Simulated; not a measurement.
# BN: properties of a relaxed candidate, part 2 of 2

The task, for BN: see whether it has a gap, which orbitals make up the states near it and how charge is shared, tighten the relaxation, test it by its phonons and see how the gap depends on the functional.

DFT PBE+D3(BJ), scalar-relativistic, plane waves, PAW. Earlier steps stand in the parts before.

### Step 7. The same geometry with r2SCAN

File input.yaml:

```yaml
crystal:
  lattice:
    - [2.5074526472, -2.4e-07, 0.0]
    - [-1.2537261158, 2.1715178113, 0.0]
    - [0.0, 0.0, 31.12454344]
  atoms:
    - { symbol: B, position: [0.0, 0.0, 0.2349354143] }
    - { symbol: B, position: [0.0, 0.0, 0.3433863219] }
    - { symbol: "N", position: [0.6666666667, 0.3333333333, 0.234907466] }
    - { symbol: "N", position: [0.3333333333, 0.6666666667, 0.3434142702] }
  periodic: [true, true, false]
basis:
  ecutwfc: 500
kpoints:
  mp_grid: { grid: [12, 12, 1] }
  band_path:
    path:
      - [0.0, 0.0, 0.0]
      - [0.5, 0.0, 0.0]
      - [0.33333333, 0.33333333, 0.0]
      - [0.0, 0.0, 0.0]
    npoints: 14
hamiltonian:
  xc: r2scan
scf:
  occupations: { method: gaussian, width: 0.02 }
  n_extra_bands: 10
output:
  forces: true
  stress: true
  eigenvalues: true
  populations: true
  dos: { projected: true, de: 0.02, nscf_kmesh: { grid: [18, 18, 1] } }
  bader: true
  write_density: true
  write_potential: true
  elf: true
  volumetric_format: npy
```

On the command line:

```
$ dft run input.yaml --threads 1 --pin off --max-ram 2560MiB --backend cpu --events-out ev --progress --plain --runs-dir out
```

Log:

```text
Warning: RAYON_NUM_THREADS=1 ignored (pool sized by the plan → 1); use --threads N
scf.n_extra_bands = 10 over 8 filled bands (N_el = 16.0): the run solves 18 bands
Engine: dft, x86_64-unknown-linux-gnu
Pseudopotentials: kind: paw
Pseudopotential: B, paw, valence charge 3, recommended cutoff 500 eV (meta_gga), B.paw
Pseudopotential: N, paw, valence charge 5, recommended cutoff 500 eV (meta_gga), N.paw
Functional definition: r2SCAN
  parameter k0 = 0.174
  parameter k1 = 0.065
  parameter a1 = 4.9479
  exchange = r2scan_x(k0 = k0, k1 = k1, a1 = a1)
  correlation = r2scan_c
Crystal: 4 atoms, lattice volume = 169.472 Å³
Basis set: ecut = 500 eV, 4331 PW (Γ), exchange–correlation on 80×80×960 points (64 copies of the dense FFT grid, shifted against one another)
Bands: 18, of which v1, the nominal top of the filled ones, is band 8 counted from 1 (7 counted from 0)
Symmetry: 12 space group operations
Space group: P-3m1 (ITA 164), of the structure as read, at distance tolerance 5.5e-5 Å
k-points: 19 of 144
Non-local potential: B, projectors of the file, l = 0: 2, l = 1: 2, l = 2: 1
Non-local potential: N, projectors of the file, l = 0: 2, l = 1: 2, l = 2: 1
PAW form: soft (Blöchl's): semilocal exchange-correlation on the pseudo side does not see the compensation charge
PAW frozen core: B, regenerated for the run's functional (the file was generated under x = pbe(κ = 0.804, μ = 0.2195149727645171), c = pbe(β = 0.06672455060314922))
PAW frozen core: N, regenerated for the run's functional (the file was generated under x = pbe(κ = 0.804, μ = 0.2195149727645171), c = pbe(β = 0.06672455060314922))
PAW one-centre angular grid: B, 302 points (default); XC on 160 Gauss nodes
PAW one-centre angular grid: N, 302 points (default); XC on 160 Gauss nodes
Initial density: superposition of atomic densities (neutral atoms: chi_scale 0, normalization atom), corrected by the library's trained network
Initial wavefunctions: pseudopotential atomic-orbital guess
Functional: x = r2scan, c = r2scan; τ floored in thin density (d = 2e-4 eV/Å³)
SCF iter   1: F=—  HF=-1088.070887 eV  |F-HF|=—  |Δ(HF+E_count)|=         —  Δρ=3.92e-3  dr2=1.78e-2  dr2_τ=6.79e-1  ethr=1.77e-3  ⟨swp⟩=9.2  Hψ=2635  notcnv=0  defer=2
preconditioner: auto → Resta (q_TF=auto, 1.841 Å⁻¹)  ε∞=1.4  [insulator: Δε(μ)=4.793 eV  Ē_g=17.800 eV  σ=0.020 eV  W_gap=1.00  n_scr=18 (ndim 8)  ℏωp=11.4 eV  f_vac=0.764  D(μ)=0.00/eV (n_scr^D=0)  ε∞_Penn≈1.4  vacuum switching on, ρ_ref=2.3e-2 e/Å³]
SCF iter   2: F=—  HF=-1088.204635 eV  |F-HF|=—  |Δ(HF+E_count)|=   1.34e-1  Δρ=2.52e-3  dr2=4.68e-3  dr2_τ=3.18e-4  ethr=1.12e-4  ⟨swp⟩=4.3  Hψ=1019  notcnv=0  defer=64
SCF iter   3: F=—  HF=-1088.205154 eV  |F-HF|=—  |Δ(HF+E_count)|=   5.20e-4  Δρ=4.18e-4  dr2=2.46e-4  dr2_τ=1.27e-4  ethr=2.93e-5  ⟨swp⟩=3.8  Hψ=668  notcnv=0  defer=64
SCF iter   4: F=—  HF=-1088.205133 eV  |F-HF|=—  |Δ(HF+E_count)|=   2.10e-5  Δρ=1.42e-4  dr2=2.53e-5  dr2_τ=1.76e-6  ethr=1.54e-6  ⟨swp⟩=3.2  Hψ=669  notcnv=0  defer=64
SCF iter   5: F=—  HF=-1088.205148 eV  |F-HF|=—  |Δ(HF+E_count)|=   1.43e-5  Δρ=4.25e-5  dr2=2.28e-6  dr2_τ=1.89e-7  ethr=1.58e-7  ⟨swp⟩=2.5  Hψ=555  notcnv=0  defer=64
SCF iter   6: F=—  HF=-1088.205148 eV  |F-HF|=—  |Δ(HF+E_count)|=   6.30e-7  Δρ=1.71e-5  dr2=3.50e-7  dr2_τ=6.49e-9  ethr=1.43e-8  ⟨swp⟩=3.1  Hψ=489  notcnv=0  defer=64
SCF iter   7: F=-1088.205148 eV  HF=-1088.205148 eV  |F-HF|=8.69e-9  |Δ(HF+E_count)|=   7.20e-8  Δρ=4.56e-6  dr2=2.45e-8  dr2_τ=4.42e-10  ethr=6.25e-10  ⟨swp⟩=22.6  Hψ=3437  notcnv=0
SCF 1 converged in 7 iterations: F = -1088.205148 eV  dr2 = 2.45e-8
NSCF: frozen V_eff on 43 k-points
NSCF: frozen V_eff on 37 k-points
WARN: The output density's exchange-correlation potential varies sharply where the density is thin. Do not read a vacuum level from v_tot or v_xc, or from such a field of the output density. On a cell that repeats whose density bears no net charge and no dipole along the vacuum's axis use v_es (v_loc + v_h of the components); under efield.dipole_correction with no amplitude use v_es + v_field, which holds any external_charges[].barrier, or the levels of the report's work_function block, which leave it out; under a non-zero efield.amplitude the vacuum is tilted and has no level; on a cell that repeats and bears such a dipole with no correction it is tilted too, and efield.dipole_correction with no amplitude gives each side of its ramp a level where efield: is served; in a cell that repeats whose density bears a net charge (total_charge, or a fill off its count) it is curved and has none; of a slab under crystal.periodic whose density bears no net charge use v_es, which has a level on each side, short of where the two are joined; of another it falls or rises all the way out and has none; of a slab beside external_charges read slab_vacuum_level instead, which it has where they leave it neutral. The grid or the basis barely resolves most such structure, and the values can differ between equally converged runs; as a rule a tighter scf.convergence.dr2_threshold does not remove it. Where the density itself ripples (under the LDA too) a higher basis.ecutwfc lessens it. The files hold the spikes' plane waves up to the density's cutoff. Files: v_tot_of_output_density and the like, and their columns of v_z.tsv (output.write_potential); v_xc_of_output_density and the like, and their columns of v_comp_z.tsv (output.write_potential_components). Measured: with its Gaussian average of σ = 0.25 Å subtracted twice, the exchange-correlation potential is over 0.1 eV at 1770 of the grid points where the equally averaged density (valence and model cores) is under 1e-3 e/Å³, and 0.259 eV at the most among them, at an averaged density of 8.6e-10 e/Å³. The input density's (outcome.potential() and, of a run that writes arrays, v_tot and v_xc) is over 0.1 eV, so measured, at 52 points of its own thin density, 0.185 eV at the most. See output.write_potential in the manual, Limitations
SCF converged after 7 iterations
Free energy (F): -1088.205148 eV
Harris-Foulkes:  -1088.205148 eV  (|F-HF|=8.69e-9)
Internal energy: -1088.205148 eV  (E = F + TS)
E sigma→0 (E₀):  -1088.205148 eV
Fermi energy:    -3.692484 eV
--- Per-component energies (eV) ---
  E_band       = -216.569416
  E_kinetic    = 366.431311
  E_local      = -25262.816442  (includes V_loc(G=0)·N_el)
  E_nonlocal   = 113.952636
  E_hartree    = 12425.183446
  E_xc         = -181.702607
  E_vxc        = -252.135252  (∫ρ·V_xc dr)
  E_paw        = -419.576039  (= ΣΔE_a)
  E_vpaw       = -46.933353  (= ΣTr[D̂ρ^β])
  E_aug_tail   = 0.000041  (compensation charges beyond the density's cutoff)
  E_vtau       = 14.567067  (kinetic-family band-sum trace: ∫τ·v_τ [+ j·A + Jᵃ·Aᵃ] dr)
  E_ewald      = 11870.418518
  E_core_change = -0.096013  (= ΣΔE_core)
  E_smearing   = -0.000000  (= −TS)
  E_closure    = -0.000000  (closes the sum)
  Σ components = -1088.205148   (vs F -1088.205148, Δ=0.00e0)
--- Forces (eV/Å), atoms counted from 1 ---
  atom   1  B      0.00000000     0.00000000    -0.00906988
  atom   2  B     -0.00000000    -0.00000000     0.00906988
  atom   3  N     -0.00000000    -0.00000000    -0.01482843
  atom   4  N      0.00000000     0.00000000     0.01482843
  max |Σ_I F_I| component: 2.78e-17 eV/Å
--- 2D stress c σ (N/m, compression-positive) ---
       -2.138860      -0.000000      -0.000000
       -0.000000      -2.138860       0.000000
        0.000000       0.000000       0.000000
  P = ½ c Tr σ = -2.1389 N/m
--- Band table (eV; the first three rows and the last of 19) ---
  k-point 0: bands = ["-24.7731", "-24.6468", "-11.9304", "-10.9438", "-7.4280", "-7.4280", "-7.4263", "-7.4263", "-0.7403 (-0.7406°)", "-0.2271 (-0.2347°)", "0.4403", "0.6433", "1.4200", "1.9930", "2.6467", "3.8457", "4.3091", "5.0905"]
  k-point 1: bands = ["-24.6333", "-24.5090", "-11.7397", "-10.7629", "-8.0229", "-8.0064", "-7.6993", "-7.6883", "-0.5023 (-0.5026°)", "-0.0093 (-0.0167°)", "0.6649", "0.8630", "1.6390", "2.2112", "2.8336", "4.0611", "4.4586", "5.3095"]
  k-point 2: bands = ["-24.2219", "-24.1039", "-11.1770", "-10.2348", "-9.5105", "-9.4718", "-8.3541", "-8.3352", "0.1707 (0.1703°)", "0.6296 (0.6233°)", "1.3264", "1.5142", "2.2458", "2.8456", "3.2988", "4.6312", "4.7842", "5.8378"]
  k-point 18: bands = ["-20.9644", "-20.9644", "-14.1912", "-14.1912", "-13.6145", "-13.4905", "-6.0762", "-6.0762", "-1.3088", "-0.1700", "6.9718", "6.9718", "7.6341", "9.3334 (9.3334°)", "9.3752", "9.3752", "10.3741", "10.3741"]
  ° read free of the cell's end (the report's vacuum.weakly_bound_levels)
--- Löwdin populations: 4 sites ---
  site symbol       q [e]
     0      B      2.5459
     1      B      2.5459
     2      N      5.3880
     3      N      5.3880
  spilling = 0.008267 (of n_electrons = 16.000000)
--- Bader charges: 4 sites ---
  site symbol  charge [e]  shift [e]
     0      B      2.2995     0.0003
     1      B      2.2995     0.0003
     2      N     -2.2995     0.0003
     3      N     -2.2995     0.0003
  estimated error of the sums over rays = 6.3e-4 e
```

Wall time 1.7 min (1 thread of Intel Xeon at 2.70GHz, shared host); peak memory 0.81 GiB.

Site by site:

```
atom  Löwdin electrons  Bader charge (e)  Bader volume (Å³)
  B1              2.55             +2.30                2.0
  B2              2.55             +2.30                2.0
  N3              5.39             -2.30               17.4
  N4              5.39             -2.30               17.4
```

bands.tsv at the labelled points (eV, zero at the valence-band top; the bands nearest the gap):

| point | band 5 | band 6 | band 7 | band 8 | band 9 | band 10 | band 11 | band 12 |
| --- | --- | --- | --- | --- | --- | --- | --- | --- |
| Γ | -1.35 | -1.35 | -1.35 | -1.35 | 5.34 | 5.85 | 6.52 | 6.72 |
| M | -4.27 | -4.24 | -0.95 | -0.89 | 5.07 | 5.75 | 10.29 | 10.65 |
| K | -7.54 | -7.41 | 0.00 | 0.00 | 4.77 | 5.91 | 13.05 | 13.05 |
| Γ | -1.35 | -1.35 | -1.35 | -1.35 | 5.34 | 5.85 | 6.52 | 6.72 |

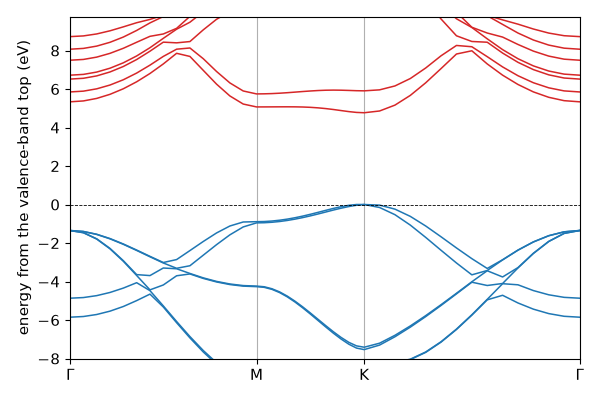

Bands along the path; filled bands blue, empty bands red. Deeper bands lie below the window drawn.

States per cell in windows of 1 eV, from dos.tsv and pdos.tsv (zero at the valence-band top):

```
from  to  total  B 2p  N 2p
  -7  -6   0.89  0.15  0.58
  -6  -5   1.27  0.32  0.81
  -5  -4   2.10  0.63  1.36
  -4  -3   1.57  0.46  1.06
  -3  -2   1.43  0.38  1.02
  -2  -1   1.32  0.27  1.03
  -1   0   0.99  0.10  0.89
   0   1   0.01  0.00  0.01
   1   2   0.00  0.00  0.00
   2   3   0.00  0.00  0.00
   3   4   0.00  0.00  0.00
   4   5   0.08  0.08  0.00
   5   6   1.04  0.74  0.11
   6   7   1.54  0.79  0.15
   7   8   1.80  0.54  0.18
   8   9   1.74  0.36  0.16
   9  10   1.81  0.22  0.10
```

Below -7 eV lie 6 or so more states.

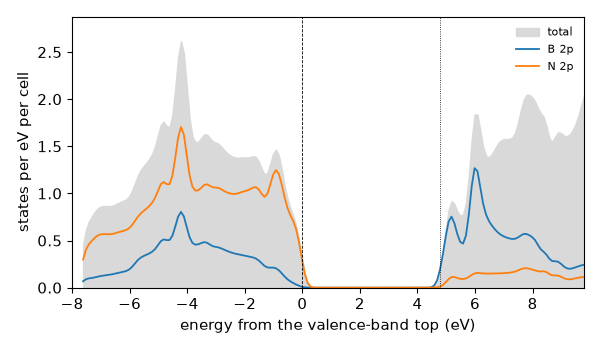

Total and projected density of states, smoothed over about 0.40 eV. The dotted line marks the lowest empty level found on the path.

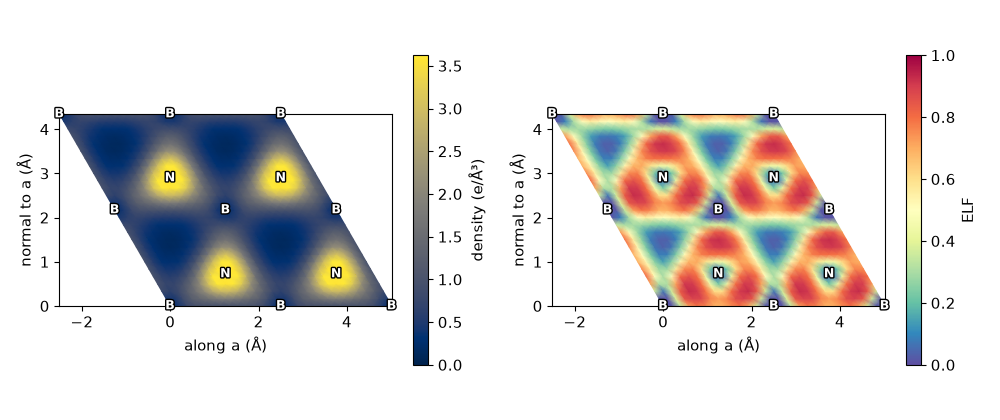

Density (left) and ELF (right) in a lattice plane of the grid's cell (edges 2.51 and 2.51 Å, at 0.235 of the third edge), which holds B and N. Only atoms in the plane are labelled. Both are smooth fields of the valence electrons: close to the nuclei they are not physical.

Outside the cores ELF peaks at 0.93 on the B–N line, 0.7 Å from B.

### Step 8. A run with other settings

File input.yaml:

```yaml
crystal:
  lattice:
    - [4.73839871, -4.5e-07, 0.0]
    - [-2.36919896, 4.10357388, 0.0]
    - [0.0, 0.0, 58.81686209]
  atoms:
    - { symbol: B, position: [0.0, 0.0, 0.2349354143] }
    - { symbol: B, position: [0.0, 0.0, 0.3433863219] }
    - { symbol: "N", position: [0.6666666667, 0.3333333333, 0.234907466] }
    - { symbol: "N", position: [0.3333333333, 0.6666666667, 0.3434142702] }
  periodic: [true, true, false]
basis:
  ecutwfc: 500
kpoints:
  mp_grid: { grid: [12, 12, 1] }
hamiltonian:
  xc: r2scan
scf:
  occupations: { method: gaussian, width: 0.02 }
  max_iter: 100
output:
  forces: true
  eigenvalues: true
  stress: true
```

On the command line:

```
$ dft run input.yaml --threads 1 --pin off --max-ram 2560MiB --backend cpu --events-out ev --progress --plain --runs-dir out
```

Log, shortened:

```text
Warning: RAYON_NUM_THREADS=1 ignored (pool sized by the plan → 1); use --threads N
[...]
[... 4 set-up lines as earlier in the session ...]
[...]
Crystal: 4 atoms, lattice volume = 1143.657 Å³
Basis set: ecut = 500 eV, 29057 PW (Γ), exchange–correlation on 144×144×1728 points (64 copies of the dense FFT grid, shifted against one another)
Bands: 12, of which v1, the nominal top of the filled ones, is band 8 counted from 1 (7 counted from 0)
[... 2 set-up lines as earlier in the session ...]
k-points: 19 of 144
[...]
SCF iter   1: F=—  HF=-1059.750636 eV  |F-HF|=—  |Δ(HF+E_count)|=         —  Δρ=7.80e-3  dr2=4.53e-1  dr2_τ=2.91e-2  ethr=1.77e-3  ⟨swp⟩=4.6  Hψ=1179  notcnv=0
[...]
SCF iter  10: F=-1059.720352 eV  HF=-1059.720352 eV  |F-HF|=5.80e-8  |Δ(HF+E_count)|=   1.37e-6  Δρ=2.86e-6  dr2=7.95e-8  dr2_τ=7.97e-9  ethr=6.25e-10  ⟨swp⟩=4.5  Hψ=1171  notcnv=0
[...]
SCF converged after 10 iterations
Free energy (F): -1059.720352 eV
[...]
E sigma→0 (E₀):  -1059.716410 eV
Entropy (-TS):   -0.007885 eV (-1.971 meV/atom)
Fermi energy:    -6.153772 eV
[...]
--- Forces (eV/Å), atoms counted from 1 ---
  atom   1  B     -0.00000000     0.00000000     0.00138971
  atom   2  B      0.00000000    -0.00000000    -0.00138971
  atom   3  N      0.00000000     0.00000000    -0.00031833
  atom   4  N     -0.00000000     0.00000000     0.00031833
[...]
--- 2D stress c σ (N/m, compression-positive) ---
      -10.819996      -0.000000      -0.000000
        0.000000     -10.819996       0.000000
        0.000000       0.000000       0.000000
  P = ½ c Tr σ = -10.8200 N/m
--- Band table (eV; the first three rows and the last of 19) ---
  k-point 0: bands = ["-18.5677", "-18.5675", "-10.4714", "-10.4681", "-6.7057", "-6.7057", "-6.7056", "-6.7056", "-6.4807", "-6.4565", "-3.8557", "-3.8163"]
[...]
```

It took 79 s on 1 thread of Intel Xeon at 2.70GHz, shared host; peak memory 2.3 GiB.

### Step 9. A look at that input

The program finished normally. Convergence says nothing about whether the input makes sense.

Lengths in bohr were typed where ångström are read, so every distance is 1.89 times too long and the bonds are broken. The shortest distance in the input is 2.74 Å, between atoms 1 (B) and 3 (N).

The cure: divide the lengths by 1.8897.

| run | ending | energy change | gap (eV) | force (eV/Å) | cycles | time |
| --- | --- | --- | --- | --- | --- | --- |
| step 7 | converged | 0 | 4.77 | 0.01 | 7 | 1.7 min |
| altered | converged | +7.12 eV/atom | 0.00 | 0.00 | 10 | 79 s |

Changing the structure moves the energy by +7.12 eV/atom, and the gap on the mesh closes (it was 4.77 eV).

### Step 10. The levels side by side

```
     level  gap (eV)  pressure (GPa)  CPU time  against the first
PBE+D3(BJ)      4.16             n/a      82 s                × 1
    r2SCAN      4.77             n/a   1.7 min              × 1.3
```

All at the geometry relaxed with the first.

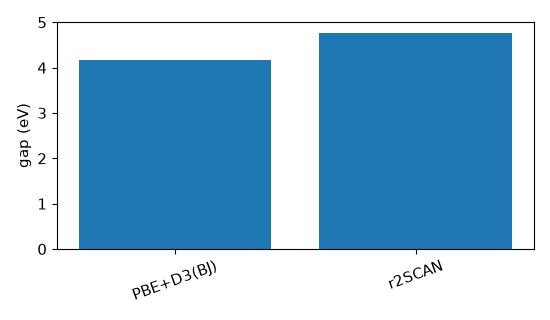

The gap at each level.

### Step 11. Seeking the band edges over the whole zone (r2SCAN)

File input.yaml:

```yaml
crystal:
  lattice:
    - [2.5074526472, -2.4e-07, 0.0]
    - [-1.2537261158, 2.1715178113, 0.0]
    - [0.0, 0.0, 31.12454344]
  atoms:
    - { symbol: B, position: [0.0, 0.0, 0.2349354143] }
    - { symbol: B, position: [0.0, 0.0, 0.3433863219] }
    - { symbol: "N", position: [0.6666666667, 0.3333333333, 0.234907466] }
    - { symbol: "N", position: [0.3333333333, 0.6666666667, 0.3434142702] }
basis:
  ecutwfc: 500
kpoints:
  mp_grid: { grid: [12, 12, 1] }
  band_path: { path: [VBM, CBM], npoints: 2 }
hamiltonian:
  xc: r2scan
scf:
  occupations: { method: gaussian, width: 0.02 }
output:
  forces: false
  stress: false
  eigenvalues: true
checkpoint:
  read: start.run
  write: ck
  compress: false
  write_wavefunctions: false
  write_every: 100000
```

On the command line:

```
$ dft run input.yaml --threads 1 --pin off --max-ram 2560MiB --backend cpu --events-out ev --progress --plain --runs-dir out
```

Log:

```text
Error: checkpoint.read: <dir> was produced by a different calculation or on another build or machine — 1 mismatch(es) this run refuses; fix the input where a key sets what differs; a run that converges its own density can drop the seed; a resumed run is run again into a new directory:
  1. which lattice vectors repeat differs (saved: a slab whose third vector does not repeat, current: a crystal): the saved density was converged under other Coulomb terms
```

Run time: 0.21 s. Hardware: 1 thread of Intel Xeon at 2.70GHz, shared host; peak memory 0.12 GiB.

start.run is the saved state of the run that this one goes on from.

The input was turned down before any cycle.

### Step 12. Outcome

This closing draws on all 2 parts.

| quantity | value |
| --- | --- |
| gap | 4.16 eV, direct on the path |
| Bader charges | B +2.22, N -2.22 e |
| highest frequency on the q mesh (Γ without the LO field) | 1439 cm⁻¹ |
| gap (r2SCAN) | 4.77 eV, direct on the path |
| Bader charges (r2SCAN) | B +2.30, N -2.30 e |

In words: It has a gap of 4.16 eV, with the valence top at K and the conduction bottom at K on the path. Of the projected weight, the top eV of the valence band is N 2p (89 %), and the lowest eV of the conduction band B 2p (83 %). The charge transfer is large (2.2 e by Bader), and the ELF peak of 0.93 on the B–N line shows directed, polar covalent bonding. On the 3×3×1 q mesh all modes are real. Between the mesh points the interpolation dips to 20i cm⁻¹, which a finer mesh would have to confirm. The q mesh is coarse, so values between its points are rough. The gap runs from 4.16 eV with PBE+D3(BJ) to 4.77 eV with r2SCAN.
